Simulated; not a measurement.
**Two runs on Co₃O₄**

System: Co₃O₄ (Fd-3m, 14 atoms in the cell).
Method of the first run: DFT PBE, scalar-relativistic, plane waves, PAW, spin-polarised.

The structure derives from an entry of the Crystallography Open Database. Text and figures count atoms from 1; the logs count them from 0 in places.

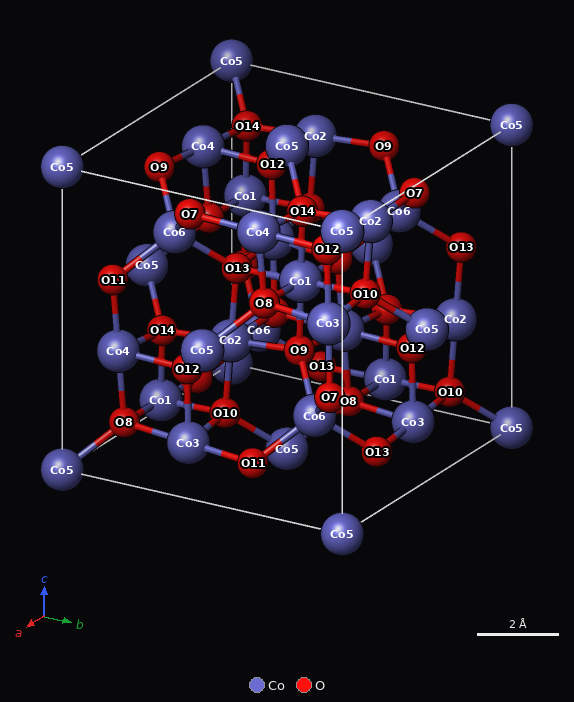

**Figure 1.** The structure (ball-and-stick view of the cell 4 times as large as that of the calculation, set on its symmetry axes, seen at an oblique angle; atoms are numbered from 1 in the order of the input). Near neighbours in the crystal (not all of them lie inside the picture): Co has 6 O at 1.93 Å; Co has 4 O at 1.93 Å; O has 4 Co at 1.93 Å.

Input, the first run:
```yaml
crystal:
  lattice:
    - [0.0, 4.0510921764, 4.0510921764]
    - [4.0510921764, 0.0, 4.0510921764]
    - [4.0510921764, 4.0510921764, 0.0]
  atoms:
    - { symbol: Co, position: [0.625, 0.625, 0.625], spin: 4.0 }
    - { symbol: Co, position: [0.125, 0.625, 0.625], spin: 4.0 }
    - { symbol: Co, position: [0.625, 0.625, 0.125], spin: 4.0 }
    - { symbol: Co, position: [0.625, 0.125, 0.625], spin: 4.0 }
    - { symbol: Co, position: [0.0, 0.0, 0.0], spin: -4.0 }
    - { symbol: Co, position: [0.25, 0.25, 0.25], spin: -4.0 }
    - { symbol: O, position: [0.3878328417, 0.3878328417, 0.3878328417] }
    - { symbol: O, position: [0.413498525, 0.8621671583, 0.8621671583] }
    - { symbol: O, position: [0.3878328417, 0.3878328417, 0.836501475] }
    - { symbol: O, position: [0.8621671583, 0.413498525, 0.8621671583] }
    - { symbol: O, position: [0.836501475, 0.3878328417, 0.3878328417] }
    - { symbol: O, position: [0.8621671583, 0.8621671583, 0.8621671583] }
    - { symbol: O, position: [0.3878328417, 0.836501475, 0.3878328417] }
    - { symbol: O, position: [0.8621671583, 0.8621671583, 0.413498525] }
basis:
  ecutwfc: 420
  ecutrho_ratio: 4
kpoints:
  mp_grid: { grid: [8, 8, 8] }
hamiltonian:
  xc: pbe
scf:
  occupations: { method: gaussian, width: 0.05 }
  lower_state_search: "off"
output:
  forces: true
  stress: true
  eigenvalues: true
  populations: true
magnetization:
  spin_polarized: true
```

Launched with:
```bash
dft run input.yaml --threads 4 --pin off --max-ram 10240MiB --backend cpu --events-out ev --progress --plain --runs-dir out
```

Hardware: 4 threads of Intel Xeon @ 2.70GHz, 189 GiB of memory available, shared host.

Output, shortened to warnings, some set-up lines, iterations and results (the first run):
```
Basis set: ecut = 420 eV, 2637 PW (Γ), exchange–correlation on 80×80×80 points (8 copies of the dense FFT grid, shifted against one another)
Symmetry: 48 space group operations
k-points: 29 of 512
Initial density: superposition of atomic densities (chi_scale 0.1, normalization cell, long waves kept (reshape's long-wave potential 0.03 eV rms))
[...]
SCF iter   1: F=—  HF=-35294.828380 eV  |F-HF|=—  |Δ(HF+E_count)|=         —  Δρ=2.98e-1 (↑2.50e-1 ↓2.98e-1)  dr2=1.10e2  dr2_m=5.99e1  M=1.774 μB ∫|m|=9.158 μB  β_m=0.30  …
SCF iter   2: F=—  HF=-35288.181832 eV  |F-HF|=—  |Δ(HF+E_count)|=    6.65e0  Δρ=1.35e-1 (↑1.35e-1 ↓1.02e-1)  dr2=4.07e1  dr2_m=6.85e0  M=1.747 μB ∫|m|=16.159 μB  β_m=0.30  …
SCF iter   3: F=—  HF=-35289.938778 eV  |F-HF|=—  |Δ(HF+E_count)|=    1.76e0  Δρ=2.78e-1 (↑2.78e-1 ↓5.79e-2)  dr2=1.04e2  dr2_m=2.24e1  M=6.573 μB ∫|m|=11.341 μB  β_m=0.30  …
SCF iter   4: F=—  HF=-35287.873157 eV  |F-HF|=—  |Δ(HF+E_count)|=    2.07e0  Δρ=8.09e-2 (↑7.15e-2 ↓8.09e-2)  dr2=2.24e0  dr2_m=6.38e0  M=1.554 μB ∫|m|=11.984 μB  β_m=0.30  …
SCF iter   5: F=—  HF=-35288.459137 eV  |F-HF|=—  |Δ(HF+E_count)|=   5.86e-1  Δρ=9.48e-2 (↑9.48e-2 ↓8.00e-2)  dr2=1.54e1  dr2_m=5.86e0  M=-0.056 μB ∫|m|=12.840 μB  β_m=0.30  …
[... 18 lines ...]
SCF iter  24: F=—  HF=-35290.861637 eV  |F-HF|=—  |Δ(HF+E_count)|=   2.73e-4  Δρ=5.55e-5 (↑5.55e-5 ↓2.15e-5)  dr2=2.55e-6  dr2_m=1.41e-6  M=-6.000 μB ∫|m|=6.059 μB  β_m=0.83  …
SCF iter  25: F=—  HF=-35290.861638 eV  |F-HF|=—  |Δ(HF+E_count)|=   1.37e-6  Δρ=5.20e-5 (↑5.20e-5 ↓2.61e-5)  dr2=7.45e-6  dr2_m=2.71e-7  M=-6.000 μB ∫|m|=6.059 μB  β_m=0.83  …
SCF iter  26: F=—  HF=-35290.861638 eV  |F-HF|=—  |Δ(HF+E_count)|=   2.47e-7  Δρ=8.64e-6 (↑8.64e-6 ↓3.92e-6)  dr2=1.99e-7  dr2_m=1.68e-8  M=-6.000 μB ∫|m|=6.059 μB  β_m=0.88  …
SCF iter  27: F=-35290.861638 eV  HF=-35290.861638 eV  |F-HF|=1.48e-8  |Δ(HF+E_count)|=   6.74e-9  Δρ=3.38e-6 (↑3.38e-6 ↓1.64e-6)  dr2=1.96e-8  dr2_m=1.92e-9  M=-6.000 μB …
SCF 1 converged in 27 iterations: F = -35290.861638 eV  dr2 = 1.96e-8
SCF converged after 27 iterations
Magnetization: -6.0000 μB (72.0000 up, 78.0000 down)
Absolute magnetization: 6.0804 μB (∫|ρ↑−ρ↓|, with the PAW one-centre terms)
Spin contamination: 0.1124 ħ² per cell (⟨S²⟩ above its minimum at these occupations)
Per-site moments (μB) at R_I (Å): [(-0.10129029775311812, 0.7949657691982546), (-0.10129029775311857, 0.7949657691982545), (-0.10129029775311867, 0.7949657691982545), (-0.10129029775311828, 0.7949657691982545), (-2.1785263016238785, 0.7978833656024034), (-2.1785263016238785, 0.7978833656024034), …
Free energy (F): -35290.861638 eV
Harris-Foulkes:  -35290.861638 eV  (|F-HF|=1.48e-8)
Internal energy: -35290.861638 eV  (E = F + TS)
E sigma→0 (E₀):  -35290.861638 eV
Fermi energy:    12.542474 eV
--- Per-component energies (eV) ---
  E_band       = -1997.015119
  E_kinetic    = 4086.647425
  E_local      = -23225.481320  (includes V_loc(G=0)·N_el)
  E_nonlocal   = 3132.364519
  E_hartree    = 9587.762302
  E_xc         = -1530.453762
  E_vxc        = -1966.306759  (∫ρ·V_xc dr)
  E_paw        = -10349.970020  (= ΣΔE_a)
  E_vpaw       = -3199.782079  (= ΣTr[D̂ρ^β])
  E_aug_tail   = 0.018967  (compensation charges beyond the density's cutoff)
  E_ewald      = -16991.749750
  E_smearing   = -0.000000  (= −TS)
  E_closure    = -0.000000  (closes the sum)
  Σ components = -35290.861638   (vs F -35290.861638, Δ=0.00e0)
--- Forces (eV/Å), atoms counted from 1 ---
  atom   1  Co     0.00000000    -0.00000000    -0.00000000
  atom   2  Co     0.00000000    -0.00000000    -0.00000000
  atom   3  Co     0.00000000     0.00000000    -0.00000000
  atom   4  Co     0.00000000    -0.00000000    -0.00000000
  atom   5  Co     0.00000000     0.00000000     0.00000000
  atom   6  Co     0.00000000     0.00000000    -0.00000000
  atom   7  O     -0.00018629    -0.00018629    -0.00018629
  atom   8  O      0.00018629    -0.00018629    -0.00018629
  atom   9  O      0.00018629     0.00018629    -0.00018629
  atom  10  O     -0.00018629     0.00018629    -0.00018629
  atom  11  O     -0.00018629     0.00018629     0.00018629
  atom  12  O      0.00018629     0.00018629     0.00018629
  atom  13  O      0.00018629    -0.00018629     0.00018629
  atom  14  O     -0.00018629    -0.00018629     0.00018629
  max |Σ_I F_I| component: 9.87e-18 eV/Å
--- Stress (GPa, compression-positive) ---
        0.007492      -0.000000      -0.000000
[...]
```

For the second run the input was changed thus:
```diff
-    - { symbol: Co, position: [0.0, 0.0, 0.0], spin: -4.0 }
+    - { symbol: Co, position: [0.0, 0.0, 0.0], spin: 4.0 }
```

How does the second run compare with the first run?

With the same functional and potentials, the second run lies 4.3 meV per atom lower. The net moment of the cell goes from −6.00 to 0.00 μB. The pressure goes from 0.01 to −0.48 GPa. The SCF takes 25 iterations against 27. On the same kind of shared host the second run took about 1.5 times as long.

Output, shortened to warnings, some set-up lines, iterations and results (the second run):
```
Basis set: ecut = 420 eV, 2637 PW (Γ), exchange–correlation on 80×80×80 points (8 copies of the dense FFT grid, shifted against one another)
Symmetry: 24 space group operations
k-points: 29 of 512 (time reversal used)
Initial density: superposition of atomic densities (chi_scale 0.1, normalization cell, long waves kept (reshape's long-wave potential 0.03 eV rms))
[...]
SCF iter   1: F=—  HF=-35294.560798 eV  |F-HF|=—  |Δ(HF+E_count)|=         —  Δρ=3.49e-1 (↑1.98e-1 ↓3.49e-1)  dr2=1.15e2  dr2_m=6.43e1  M=4.960 μB ∫|m|=8.777 μB  β_m=0.30  …
SCF iter   2: F=—  HF=-35287.930404 eV  |F-HF|=—  |Δ(HF+E_count)|=    6.63e0  Δρ=1.53e-1 (↑1.16e-1 ↓1.53e-1)  dr2=5.12e1  dr2_m=9.49e0  M=9.372 μB ∫|m|=16.503 μB  β_m=0.30  …
SCF iter   3: F=—  HF=-35290.043898 eV  |F-HF|=—  |Δ(HF+E_count)|=    2.11e0  Δρ=2.16e-1 (↑2.06e-1 ↓2.16e-1)  dr2=1.19e2  dr2_m=2.36e1  M=8.844 μB ∫|m|=11.651 μB  β_m=0.30  …
SCF iter   4: F=—  HF=-35287.396359 eV  |F-HF|=—  |Δ(HF+E_count)|=    2.65e0  Δρ=9.21e-2 (↑8.47e-2 ↓9.21e-2)  dr2=2.41e0  dr2_m=8.72e0  M=6.193 μB ∫|m|=11.493 μB  β_m=0.30  …
SCF iter   5: F=—  HF=-35288.170364 eV  |F-HF|=—  |Δ(HF+E_count)|=   7.74e-1  Δρ=1.47e-1 (↑8.08e-2 ↓1.47e-1)  dr2=2.81e1  dr2_m=1.08e1  M=5.483 μB ∫|m|=12.062 μB  β_m=0.30  …
[... 16 lines ...]
SCF iter  22: F=—  HF=-35290.922080 eV  |F-HF|=—  |Δ(HF+E_count)|=   2.22e-4  Δρ=1.01e-4 (↑6.16e-5 ↓1.01e-4)  dr2=2.71e-5  dr2_m=1.20e-6  M=0.000 μB ∫|m|=5.297 μB  β_m=0.70  …
SCF iter  23: F=—  HF=-35290.922081 eV  |F-HF|=—  |Δ(HF+E_count)|=   3.87e-7  Δρ=6.92e-5 (↑3.81e-5 ↓6.92e-5)  dr2=1.27e-5  dr2_m=5.73e-7  M=0.000 μB ∫|m|=5.297 μB  β_m=0.77  …
SCF iter  24: F=—  HF=-35290.922080 eV  |F-HF|=—  |Δ(HF+E_count)|=   5.52e-7  Δρ=2.38e-5 (↑1.19e-5 ↓2.38e-5)  dr2=9.17e-7  dr2_m=1.10e-7  M=-0.000 μB ∫|m|=5.296 μB  β_m=0.88  …
SCF iter  25: F=-35290.922080 eV  HF=-35290.922080 eV  |F-HF|=3.59e-8  |Δ(HF+E_count)|=   3.58e-8  Δρ=4.71e-6 (↑4.71e-6 ↓3.85e-6)  dr2=4.94e-8  dr2_m=6.88e-9  M=0.000 μB …
SCF 1 converged in 25 iterations: F = -35290.922080 eV  dr2 = 4.94e-8
SCF converged after 25 iterations
Magnetization: 0.0000 μB (75.0000 up, 75.0000 down)
Absolute magnetization: 5.3169 μB (∫|ρ↑−ρ↓|, with the PAW one-centre terms)
Spin contamination: 2.9665 ħ² per cell (⟨S²⟩ above its minimum at these occupations)
Per-site moments (μB) at R_I (Å): [(-9.852609822456875e-6, 0.7949657691982546), (-9.852609822411964e-6, 0.7949657691982547), (-9.852609822457668e-6, 0.7949657691982547), (-9.852609822775222e-6, 0.7949657691982547), (2.125873698767352, 0.7978833656024034), (-2.1258380597004716, 0.7978833656024031), …
Free energy (F): -35290.922080 eV
Harris-Foulkes:  -35290.922080 eV  (|F-HF|=3.59e-8)
Internal energy: -35290.922080 eV  (E = F + TS)
E sigma→0 (E₀):  -35290.922080 eV
Fermi energy:    12.548195 eV
--- Per-component energies (eV) ---
  E_band       = -1997.459020
  E_kinetic    = 4086.429303
  E_local      = -23224.916667  (includes V_loc(G=0)·N_el)
  E_nonlocal   = 3132.135119
  E_hartree    = 9587.362717
  E_xc         = -1530.389582
  E_vxc        = -1966.223482  (∫ρ·V_xc dr)
  E_paw        = -10349.812176  (= ΣΔE_a)
  E_vpaw       = -3199.626681  (= ΣTr[D̂ρ^β])
  E_aug_tail   = 0.018955  (compensation charges beyond the density's cutoff)
  E_ewald      = -16991.749750
  E_smearing   = -0.000000  (= −TS)
  E_closure    = 0.000000  (closes the sum)
  Σ components = -35290.922080   (vs F -35290.922080, Δ=0.00e0)
--- Forces (eV/Å), atoms counted from 1 ---
  atom   1  Co     0.00001490     0.00001490     0.00001490
  atom   2  Co     0.00001490    -0.00001490    -0.00001490
  atom   3  Co    -0.00001490    -0.00001490     0.00001490
  atom   4  Co    -0.00001490     0.00001490    -0.00001490
  atom   5  Co    -0.00000000     0.00000000     0.00000000
  atom   6  Co     0.00000000    -0.00000000     0.00000000
  atom   7  O     -0.00580927    -0.00580927    -0.00580927
  atom   8  O      0.00584005    -0.00584005    -0.00584005
  atom   9  O      0.00580927     0.00580927    -0.00580927
  atom  10  O     -0.00584005     0.00584005    -0.00584005
  atom  11  O     -0.00580927     0.00580927     0.00580927
  atom  12  O      0.00584005     0.00584005     0.00584005
  atom  13  O      0.00580927    -0.00580927     0.00580927
  atom  14  O     -0.00584005    -0.00584005     0.00584005
  max |Σ_I F_I| component: 2.78e-17 eV/Å
--- Stress (GPa, compression-positive) ---
       -0.479039       0.000000      -0.000000
[...]
```

The two runs side by side:

```csv
quantity,the first run,the second run
outcome,converged,converged
free energy per atom (eV),−2520.7758,−2520.7801
gap on the mesh (eV),0.36,0.35
net moment of the cell (μB),−6.00,0.00
absolute moment of the cell (μB),6.08,5.32
pressure (GPa),0.01,−0.48
largest force (eV/Å),0.000,0.010
SCF iterations,27,25
irreducible k-points,29,29
plane waves at Γ,2637,2637
wall time (shared host),39 s,58 s
```

For both runs: Semilocal DFT without U tends to delocalise the d electrons of such compounds and to underestimate the gap.
